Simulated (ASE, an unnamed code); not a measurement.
## I4/mmm (COD entry) LuAl8Fe4, displaced supercell (78 atoms): cheaper and dearer calculations compared

Aim: see how far forces, energy and pressure of I4/mmm (COD entry) LuAl8Fe4, displaced supercell (78 atoms) move when the settings change, and what each change costs. A setting counts as converged where the r.m.s. difference of forces stays under 1 % of the r.m.s. force.

Main program and level: unnamed code; Kohn-Sham DFT, PBE, PAW (set soft_2), plane waves.

## 1. Starting point

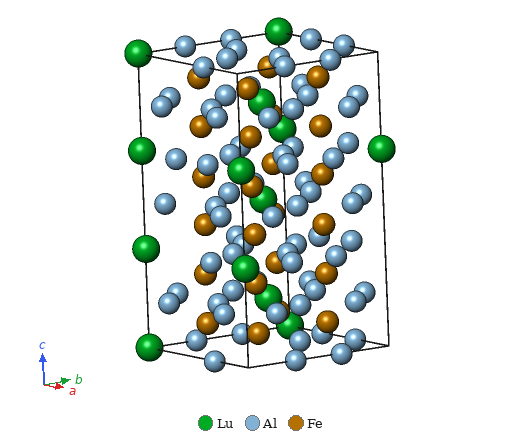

The cell as given, from a free direction (lutetium green, aluminium light blue, iron orange). Some periodic images of atoms are drawn too.

The cell holds 78 atoms: 6 Lu, 48 Al and 24 Fe. Cell: a = 8.726 Å, b = 8.726 Å, c = 15.132 Å, α = 90.0°, β = 90.0°, γ = 90.0°. It derives from LuAl8Fe4 (I4/mmm, COD entry), repeated 1×1×3. I4/mmm (COD entry) LuAl8Fe4 (cell 8.726, 8.726, 5.044, 90, 90, 90), 1 x 1 x 3 conventional cells; every coordinate displaced by a Gaussian of 0.03 Å.

Limits known from the start: No spin–orbit coupling is included, so levels derived from the heavy atoms are approximate.

## 2. Plane-wave single point

The first run fixes the reference, at a cutoff of 420 eV.

input.yaml reads:

```yaml
crystal:
  lattice:
    - [8.7256, 0.0, 0.0]
    - [0.0, 8.7256, 0.0]
    - [0.0, 0.0, 15.1323]
  atoms:
    - { symbol: Lu, position: [0.00513, 0.9991, 0.00158] }
    - { symbol: Lu, position: [0.50053, 0.50828, 0.16523] }
    - { symbol: Al, position: [0.28075, 0.50159, 0.99476] }
    - { symbol: Al, position: [0.71462, 0.50218, 0.99672] }
    - { symbol: Al, position: [0.49785, 0.28312, 0.99683] }
    - { symbol: Al, position: [0.50467, 0.71694, 0.00422] }
    - { symbol: Al, position: [0.77933, 0.99564, 0.16714] }
    - { symbol: Al, position: [0.21899, 0.00044, 0.16608] }
    - { symbol: Al, position: [0.99927, 0.77719, 0.16747] }
    - { symbol: Al, position: [0.99682, 0.21763, 0.16851] }
    - { symbol: Al, position: [0.83789, 0.49726, 0.16534] }
    - { symbol: Al, position: [0.15313, 0.50227, 0.16756] }
    - { symbol: Al, position: [0.50731, 0.83546, 0.16882] }
    - { symbol: Al, position: [0.49389, 0.15722, 0.17086] }
    - { symbol: Al, position: [0.33911, 0.99182, 0.99855] }
    - { symbol: Al, position: [0.66082, 0.99968, 0.99876] }
    - { symbol: Al, position: [0.9974, 0.33862, 0.9999] }
    - { symbol: Al, position: [0.00379, 0.66033, 0.99836] }
    - { symbol: Fe, position: [0.75198, 0.75046, 0.24859], spin: 2.3 }
    - { symbol: Fe, position: [0.24896, 0.24493, 0.24976], spin: 2.3 }
    - { symbol: Fe, position: [0.24953, 0.75268, 0.25146], spin: 2.3 }
    - { symbol: Fe, position: [0.75211, 0.24807, 0.25179], spin: 2.3 }
    - { symbol: Fe, position: [0.24931, 0.75202, 0.08458], spin: 2.3 }
    - { symbol: Fe, position: [0.75044, 0.25396, 0.0808], spin: 2.3 }
    - { symbol: Fe, position: [0.74888, 0.74788, 0.08389], spin: 2.3 }
    - { symbol: Fe, position: [0.24541, 0.2499, 0.08113], spin: 2.3 }
    - { symbol: Lu, position: [0.99745, 0.00742, 0.33582] }
    - { symbol: Lu, position: [0.49872, 0.49982, 0.50144] }
    - { symbol: Al, position: [0.27843, 0.49965, 0.3332] }
    - { symbol: Al, position: [0.72294, 0.50127, 0.3332] }
    - { symbol: Al, position: [0.49856, 0.2735, 0.33273] }
    - { symbol: Al, position: [0.49467, 0.72188, 0.33175] }
    - { symbol: Al, position: [0.77548, 0.00105, 0.49894] }
    - { symbol: Al, position: [0.21888, 0.99955, 0.50468] }
    - { symbol: Al, position: [0.00189, 0.78075, 0.50176] }
    - { symbol: Al, position: [0.99532, 0.21638, 0.49707] }
    - { symbol: Al, position: [0.83769, 0.50361, 0.50257] }
    - { symbol: Al, position: [0.15785, 0.49677, 0.49994] }
    - { symbol: Al, position: [0.49504, 0.84062, 0.50144] }
    - { symbol: Al, position: [0.49939, 0.16075, 0.50106] }
    - { symbol: Al, position: [0.3411, 0.99531, 0.32927] }
    - { symbol: Al, position: [0.65922, 0.00191, 0.334] }
    - { symbol: Al, position: [0.99487, 0.34091, 0.33266] }
    - { symbol: Al, position: [0.9964, 0.65326, 0.33081] }
    - { symbol: Fe, position: [0.74919, 0.7512, 0.58548], spin: 2.3 }
    - { symbol: Fe, position: [0.2541, 0.25464, 0.57997], spin: 2.3 }
    - { symbol: Fe, position: [0.25457, 0.74931, 0.58792], spin: 2.3 }
    - { symbol: Fe, position: [0.75107, 0.24744, 0.58156], spin: 2.3 }
    - { symbol: Fe, position: [0.24239, 0.74804, 0.41707], spin: 2.3 }
    - { symbol: Fe, position: [0.75035, 0.25507, 0.41716], spin: 2.3 }
    - { symbol: Fe, position: [0.75346, 0.74429, 0.41546], spin: 2.3 }
    - { symbol: Fe, position: [0.25411, 0.25295, 0.41739], spin: 2.3 }
    - { symbol: Lu, position: [0.00099, 0.00173, 0.67] }
    - { symbol: Lu, position: [0.50838, 0.50921, 0.83167] }
    - { symbol: Al, position: [0.28564, 0.50086, 0.66701] }
    - { symbol: Al, position: [0.72132, 0.4994, 0.6664] }
    - { symbol: Al, position: [0.50508, 0.27439, 0.67053] }
    - { symbol: Al, position: [0.50367, 0.71977, 0.66272] }
    - { symbol: Al, position: [0.77714, 0.00038, 0.83527] }
    - { symbol: Al, position: [0.22088, 0.00069, 0.8356] }
    - { symbol: Al, position: [0.99851, 0.78388, 0.82841] }
    - { symbol: Al, position: [0.99864, 0.21447, 0.83416] }
    - { symbol: Al, position: [0.84157, 0.4974, 0.83226] }
    - { symbol: Al, position: [0.16027, 0.49775, 0.8326] }
    - { symbol: Al, position: [0.49718, 0.84338, 0.82961] }
    - { symbol: Al, position: [0.50321, 0.15582, 0.83336] }
    - { symbol: Al, position: [0.33998, 0.0052, 0.66484] }
    - { symbol: Al, position: [0.65938, 0.00417, 0.66652] }
    - { symbol: Al, position: [0.99138, 0.33885, 0.66733] }
    - { symbol: Al, position: [0.9953, 0.6612, 0.66281] }
    - { symbol: Fe, position: [0.74635, 0.74786, 0.91585], spin: 2.3 }
    - { symbol: Fe, position: [0.24584, 0.25189, 0.91629], spin: 2.3 }
    - { symbol: Fe, position: [0.24651, 0.75214, 0.91614], spin: 2.3 }
    - { symbol: Fe, position: [0.75246, 0.24255, 0.91438], spin: 2.3 }
    - { symbol: Fe, position: [0.25344, 0.7483, 0.75455], spin: 2.3 }
    - { symbol: Fe, position: [0.75242, 0.24888, 0.7497], spin: 2.3 }
    - { symbol: Fe, position: [0.75194, 0.7487, 0.74946], spin: 2.3 }
    - { symbol: Fe, position: [0.25164, 0.25149, 0.75096], spin: 2.3 }
magnetization:
  spin_polarized: true
kpoints:
  mp_grid: { grid: [2, 2, 1] }
hamiltonian:
  xc: pbe
scf:
  occupations: { method: fermi_dirac, width: 0.1 }
  lower_state_search: "off"
output:
  forces: true
  stress: true
  populations: true
  dos:
    method: { smearing: { sigma: 0.1 } }
    de: 0.1
    projected: { site_lists: { Al: [Al], Fe: [Fe], Lu: [Lu] } }
  eigenvalues: true
  write_density: true
  write_potential: true
  volumetric_format: npy
  elf: true
```

Run with:

```bash
> dft run input.yaml --threads 4 --pin off --max-ram 8192MiB --backend cpu --events-out ev --progress --plain --runs-dir out
```

Numbers of over 12 decimals in the logs are rounded to 6 here.

Output:

```text
Lu: projections on atomic orbitals take those of the free atom [Kr 4d10] 4f14 5s2 5p6 5d1 6s2, of charge +0.00 (hamiltonian.pseudopotentials.projection_atoms); the dataset's partial waves leave at most 5.1e-5 of an orbital's norm unspanned inside its sphere
Engine: dft, aarch64-unknown-linux-gnu
Pseudopotentials: kind: paw
Pseudopotential: Lu, paw, valence charge 25, recommended cutoff 420 eV (normal), Lu.paw
Pseudopotential: Al, paw, valence charge 3, recommended cutoff 420 eV (normal), Al.paw
Pseudopotential: Fe, paw, valence charge 16, recommended cutoff 420 eV (normal), Fe.paw
Functional definition: PBE
  parameter kappa = 0.804
  parameter beta = 0.066725
  exchange = pbe_x(kappa = kappa, mu = beta*pi^2/3)
  correlation = pbe_c(beta = beta)
Crystal: 78 atoms, lattice volume = 1152.114 Å³
Basis set: ecut = 420 eV, 22571 PW (Γ), exchange–correlation on 120×120×216 points (8 copies of the dense FFT grid, shifted against one another)
Bands: 445, of which v1, the nominal top of the filled ones, is band 339 counted from 1 (338 counted from 0)
Symmetry: 1 space group operations
Space group: P1 (ITA 1), of the structure as read, at distance tolerance 1.0e-4 Å
Magnetic group: BNS 1.1 (UNI 1), of the structure as read, at distance tolerance 1.0e-4 Å
k-points: 4
Non-local potential: Lu, projectors of the file, l = 0: 3, l = 1: 2, l = 2: 2, l = 3: 3
Non-local potential: Al, projectors of the file, l = 0: 2, l = 1: 2, l = 2: 1
Non-local potential: Fe, projectors of the file, l = 0: 3, l = 1: 2, l = 2: 3, l = 3: 1
PAW form: soft (Blöchl's): semilocal exchange-correlation on the pseudo side does not see the compensation charge
PAW one-centre angular grid: Lu, 590 points (default); XC on 64 Gauss nodes
PAW one-centre angular grid: Al, 110 points (default); XC on 64 Gauss nodes
PAW one-centre angular grid: Fe, 590 points (default); XC on 64 Gauss nodes
Initial density: superposition of atomic densities (chi_scale 0.1, normalization cell, long waves kept (reshape's long-wave potential 0.01 eV rms))
Starting moments: Σ|m| = 55.2 μB on 24 of 78 sites
Initial wavefunctions: pseudopotential atomic-orbital guess
Functional: x = pbe(κ = 0.804, μ = 0.219515), c = pbe(β = 0.066725)
SCF iter   1: F=—  HF=-221771.395359 eV  |F-HF|=—  |Δ(HF+E_count)|=         —  Δρ=4.80e-2 (↑3.06e-2 ↓4.80e-2)  dr2=7.60e1  dr2_m=1.18e1  M=35.020 μB ∫|m|=41.401 μB  β_m=0.30  ethr=3.10e-3  ⟨swp⟩=9.4  Hψ=18284  notcnv=0  defer=35
preconditioner: auto → Kerker (q_TF=auto, 2.498 Å⁻¹)  [metal: Δε(μ)=0.005 eV  Ē_g=6.357 eV  σ=0.100 eV  W_gap=0.01  n_scr=304 (ndim 8)  ℏωp=22.9 eV  f_vac=0.000  D(μ)=39.55/eV (n_scr^D=296)]
spin=Collinear: Kerker preconditioning applied to the charge; magnetization (m = ρ↑ − ρ↓) channel mixes plain (no charge-response kernel on spin).
SCF iter   2: F=—  HF=-221766.607542 eV  |F-HF|=—  |Δ(HF+E_count)|=    4.79e0  Δρ=4.01e-2 (↑4.01e-2 ↓2.20e-2)  dr2=3.24e1  dr2_m=4.94e0  M=35.975 μB ∫|m|=43.438 μB  β_m=0.30  ethr=3.10e-3  ⟨swp⟩=3.1  Hψ=4857  notcnv=0  defer=365
SCF iter   3: F=—  HF=-221763.963337 eV  |F-HF|=—  |Δ(HF+E_count)|=    2.64e0  Δρ=2.86e-2 (↑2.22e-2 ↓2.86e-2)  dr2=3.29e1  dr2_m=3.81e0  M=34.117 μB ∫|m|=41.818 μB  β_m=0.30  ethr=3.10e-3  ⟨swp⟩=3.0  Hψ=5134  notcnv=0  defer=359
SCF iter   4: F=—  HF=-221761.187410 eV  |F-HF|=—  |Δ(HF+E_count)|=    2.78e0  Δρ=4.93e-2 (↑2.43e-2 ↓4.93e-2)  dr2=6.99e1  dr2_m=3.05e0  M=33.957 μB ∫|m|=41.921 μB  β_m=0.30  ethr=3.10e-3  ⟨swp⟩=3.6  Hψ=7361  notcnv=0  defer=356
SCF iter   5: F=—  HF=-221758.336111 eV  |F-HF|=—  |Δ(HF+E_count)|=    2.85e0  Δρ=9.33e-3 (↑7.49e-3 ↓9.33e-3)  dr2=9.10e-1  dr2_m=5.12e-1  M=34.829 μB ∫|m|=43.306 μB  β_m=0.30  ethr=3.10e-3  ⟨swp⟩=3.4  Hψ=4772  notcnv=0  defer=356
SCF iter   6: F=—  HF=-221758.426352 eV  |F-HF|=—  |Δ(HF+E_count)|=   9.02e-2  Δρ=7.28e-3 (↑6.26e-3 ↓7.28e-3)  dr2=5.49e-1  dr2_m=3.42e-1  M=34.440 μB ∫|m|=43.076 μB  β_m=0.30  ethr=1.34e-4  ⟨swp⟩=2.8  Hψ=7203  notcnv=0  defer=342
SCF iter   7: F=—  HF=-221758.432110 eV  |F-HF|=—  |Δ(HF+E_count)|=   5.76e-3  Δρ=5.48e-3 (↑5.37e-3 ↓5.48e-3)  dr2=1.91e-1  dr2_m=2.73e-1  M=33.991 μB ∫|m|=42.715 μB  β_m=0.30  ethr=8.10e-5  ⟨swp⟩=2.0  Hψ=4445  notcnv=0  defer=342
SCF iter   8: F=—  HF=-221758.484232 eV  |F-HF|=—  |Δ(HF+E_count)|=   5.21e-2  Δρ=5.35e-3 (↑4.57e-3 ↓5.35e-3)  dr2=3.38e-1  dr2_m=1.96e-1  M=33.756 μB ∫|m|=42.531 μB  β_m=0.30  ethr=2.82e-5  ⟨swp⟩=2.1  Hψ=5365  notcnv=0  defer=342
SCF iter   9: F=—  HF=-221758.511218 eV  |F-HF|=—  |Δ(HF+E_count)|=   2.70e-2  Δρ=3.73e-3 (↑3.39e-3 ↓3.73e-3)  dr2=2.04e-2  dr2_m=1.27e-1  M=33.580 μB ∫|m|=42.381 μB  β_m=0.30  ethr=2.82e-5  ⟨swp⟩=2.0  Hψ=4631  notcnv=0  defer=342
SCF iter  10: F=—  HF=-221758.533809 eV  |F-HF|=—  |Δ(HF+E_count)|=   2.26e-2  Δρ=3.17e-3 (↑2.68e-3 ↓3.17e-3)  dr2=4.19e-2  dr2_m=8.33e-2  M=33.471 μB ∫|m|=42.274 μB  β_m=0.30  ethr=3.01e-6  ⟨swp⟩=2.0  Hψ=5871  notcnv=0  defer=342
[...]
spin-set hold released at iteration 11 (site moments contracting): the magnetisation degrees of freedom join the quasi-Newton model from the next iteration; the mixer history was flushed
[...]
SCF iter  28: F=—  HF=-221758.576886 eV  |F-HF|=—  |Δ(HF+E_count)|=   1.95e-7  Δρ=1.32e-5 (↑1.08e-5 ↓1.32e-5)  dr2=6.57e-6  dr2_m=2.73e-7  M=32.694 μB ∫|m|=41.170 μB  β_m=0.37  ethr=4.89e-10  ⟨swp⟩=2.0  Hψ=5850  notcnv=0  defer=342
SCF iter  29: F=—  HF=-221758.576886 eV  |F-HF|=—  |Δ(HF+E_count)|=   5.71e-8  Δρ=1.80e-5 (↑8.93e-6 ↓1.80e-5)  dr2=9.52e-6  dr2_m=3.94e-7  M=32.694 μB ∫|m|=41.171 μB  β_m=0.28  ethr=4.89e-10  ⟨swp⟩=2.0  Hψ=5007  notcnv=0  defer=342
SCF iter  30: F=—  HF=-221758.576885 eV  |F-HF|=—  |Δ(HF+E_count)|=   3.84e-7  Δρ=7.83e-6 (↑5.30e-6 ↓7.83e-6)  dr2=1.54e-6  dr2_m=1.92e-7  M=32.694 μB ∫|m|=41.171 μB  β_m=0.27  ethr=4.89e-10  ⟨swp⟩=2.0  Hψ=4694  notcnv=0  defer=342
SCF iter  31: F=—  HF=-221758.576885 eV  |F-HF|=—  |Δ(HF+E_count)|=   7.24e-8  Δρ=7.87e-6 (↑6.81e-6 ↓7.87e-6)  dr2=2.54e-6  dr2_m=9.45e-8  M=32.694 μB ∫|m|=41.171 μB  β_m=0.21  ethr=2.26e-10  ⟨swp⟩=2.0  Hψ=4850  notcnv=0  defer=342
SCF iter  32: F=—  HF=-221758.576885 eV  |F-HF|=—  |Δ(HF+E_count)|=   6.57e-8  Δρ=3.70e-6 (↑2.68e-6 ↓3.70e-6)  dr2=9.96e-8  dr2_m=9.09e-8  M=32.694 μB ∫|m|=41.171 μB  β_m=0.40  ethr=1.47e-11  ⟨swp⟩=20.6  Hψ=39184  notcnv=0
SCF iter  33: F=—  HF=-221758.576885 eV  |F-HF|=—  |Δ(HF+E_count)|=   6.43e-8  Δρ=3.81e-6 (↑3.10e-6 ↓3.81e-6)  dr2=3.55e-7  dr2_m=5.24e-8  M=32.695 μB ∫|m|=41.171 μB  β_m=0.48  ethr=1.47e-11  ⟨swp⟩=8.8  Hψ=24161  notcnv=0
SCF iter  34: F=—  HF=-221758.576886 eV  |F-HF|=—  |Δ(HF+E_count)|=   1.69e-7  Δρ=1.15e-5 (↑6.04e-6 ↓1.15e-5)  dr2=4.13e-6  dr2_m=1.18e-7  M=32.694 μB ∫|m|=41.171 μB  β_m=0.33  ethr=1.47e-11  ⟨swp⟩=2.0  Hψ=6096  notcnv=0  recentre
SCF iter  35: F=—  HF=-221758.576886 eV  |F-HF|=—  |Δ(HF+E_count)|=   8.97e-8  Δρ=7.32e-6 (↑4.08e-6 ↓7.32e-6)  dr2=1.63e-6  dr2_m=4.90e-8  M=32.694 μB ∫|m|=41.171 μB  β_m=0.24  ethr=1.47e-11  ⟨swp⟩=2.0  Hψ=6104  notcnv=0
SCF iter  36: F=—  HF=-221758.576885 eV  |F-HF|=—  |Δ(HF+E_count)|=   7.30e-8  Δρ=2.13e-6 (↑1.26e-6 ↓2.13e-6)  dr2=1.13e-7  dr2_m=9.79e-9  M=32.694 μB ∫|m|=41.171 μB  β_m=0.21  ethr=1.47e-11  ⟨swp⟩=2.0  Hψ=5970  notcnv=0
SCF iter  37: F=-221758.576885 eV  HF=-221758.576885 eV  |F-HF|=7.10e-9  |Δ(HF+E_count)|=   4.45e-9  Δρ=1.09e-6 (↑8.09e-7 ↓1.09e-6)  dr2=1.64e-8  dr2_m=6.06e-9  M=32.694 μB ∫|m|=41.171 μB  ethr=1.47e-11  ⟨swp⟩=8.5  Hψ=23209  notcnv=0
SCF 1 converged in 37 iterations: F = -221758.576885 eV  dr2 = 1.64e-8
  greatest PAW one-centre occupation: 1.001 electrons in one spin orbital (limit 2), on the Fe atom at site 25 (counted from 0), in its partial waves of l = 1
SCF converged after 37 iterations
Magnetization: 32.6943 μB (355.3472 up, 322.6528 down)
Absolute magnetization: 41.1919 μB (∫|ρ↑−ρ↓|, with the PAW one-centre terms)
Spin contamination: 2.0432 ħ² per cell (⟨S²⟩ above its minimum at these occupations)
Per-site moments (μB) at R_I (Å): [(-0.052507, 1.202532), (-0.046332, 1.178088), (-0.030920, 1.031240), (-0.030269, 1.024603), (-0.033226, 1.043140), [...]
Free energy (F): -221758.576885 eV
Harris-Foulkes:  -221758.576885 eV  (|F-HF|=7.10e-9)
Internal energy: -221757.198888 eV  (E = F + TS)
E sigma→0 (E₀):  -221757.887887 eV
Entropy (-TS):   -1.377998 eV (-17.667 meV/atom)
Fermi energy:    11.746964 eV
--- Per-component energies (eV) ---
  E_band       = -6868.056965
  E_kinetic    = 12136.523014
  E_local      = -127566.898151  (includes V_loc(G=0)·N_el)
  E_nonlocal   = 9140.521462
  E_hartree    = 55638.091956
  E_xc         = -6085.965429
  E_vxc        = -6636.253723  (∫ρ·V_xc dr)
  E_paw        = -99458.939806  (= ΣΔE_a)
  E_vpaw       = -5218.168857  (= ΣTr[D̂ρ^β])
  E_aug_tail   = 0.019064  (compensation charges beyond the density's cutoff)
  E_ewald      = -65560.550998
  E_smearing   = -1.377998  (= −TS)
  E_closure    = 0.000000  (closes the sum)
  Σ components = -221758.576885   (vs F -221758.576885, Δ=0.00e0)
--- Forces (eV/Å), atoms counted from 1 ---
  atom   1  Lu    -0.35030279     0.02023094    -0.13344188
  atom   2  Lu    -0.24847305    -0.79091636     0.09175076
  atom   3  Al     0.02384654     0.02445870     0.56605225
  atom   4  Al     0.35869780    -0.36649745     0.21254611
  atom   5  Al     0.06331808    -0.20642491     0.33454660
  atom   6  Al    -0.61387590     0.26299011    -0.58642983
  atom   7  Al     0.05647942     0.49417244    -0.10528726
  atom   8  Al    -0.09949372    -0.13399575    -0.03377764
  atom   9  Al     0.06863599     0.22489065    -0.11710535
  atom  10  Al     0.14142682     0.01313839    -0.23965754
  atom  11  Al    -0.07092220     0.05908615    -0.04946609
  atom  12  Al     0.54251369    -0.22424806    -0.17572377
  atom  13  Al    -0.48063443     0.44741650    -0.15078827
  atom  14  Al     0.38103274     0.37759061    -0.54076948
[...]
atom  77  Fe    -0.26922662     0.19495545     0.08700510
  atom  78  Fe    -0.16187604    -0.05355990    -0.20682588
  max |Σ_I F_I| component: 1.24e-5 eV/Å
--- Stress (GPa, compression-positive) ---
       -2.333727      -0.041516       0.089903
       -0.041516      -2.346681      -0.029327
        0.089903      -0.029327      -2.386036
  P = ⅓ Tr σ = -2.3555 GPa (-23.555 kbar)
--- Band table (eV; the first three rows and the last of 8) ---
  k-point 0 ↑: bands = ["-75.7498", "-75.7397", "-75.7273", "-75.7230", [... 429 levels ...], "16.3418", "16.3611", "16.4388", "16.6880", "16.7161", "16.9919", "17.0038", "17.0172", "17.0493", "17.1891", "17.2869", "17.3170"]
[...]
--- Löwdin populations: 78 sites ---
  site symbol       q [e]    m [muB]
     0     Lu     24.8426    -0.1158
     1     Lu     24.8322    -0.1103
     2     Al      3.1423    -0.0602
[...]
77     Fe     15.5863     1.5634
  spilling = 0.006814 (of n_electrons = 678.000000)
```

The job ended after 7.7 min (4 threads of Arm Neoverse V2, shared host; peak memory 6 GiB).

The program notes that it cut back its work space to fit the memory limit.

The run gave:

- free energy: -221758.5769 eV
- free energy per atom: -2843.0587 eV/atom
- SCF cycles: 37
- pressure: -2.355 GPa
- r.m.s. force component: 0.2821 eV/Å
- longest force: 0.9103 eV/Å
- Fermi energy: 11.75 eV
- levels partly filled by over 2 per cent: 146
- total moment: 32.69 μB
- absolute moment: 41.19 μB
- spilling of the projection: 0.006814

The r.m.s. force component of 0.28 eV/Å and the pressure of -2.4 GPa set the scale for the differences below.

(Continued in part 2 of 3.)

[Logs are printed without paths, hosts, clocks, repeated set-up lines and the standing remarks that a program may print on its own settings, such as how far it seeks lower states.]

[Hosts, paths, dates, database ids (printed as entryN), source tags and the programs' standing remarks are cut or masked in the printed files.]
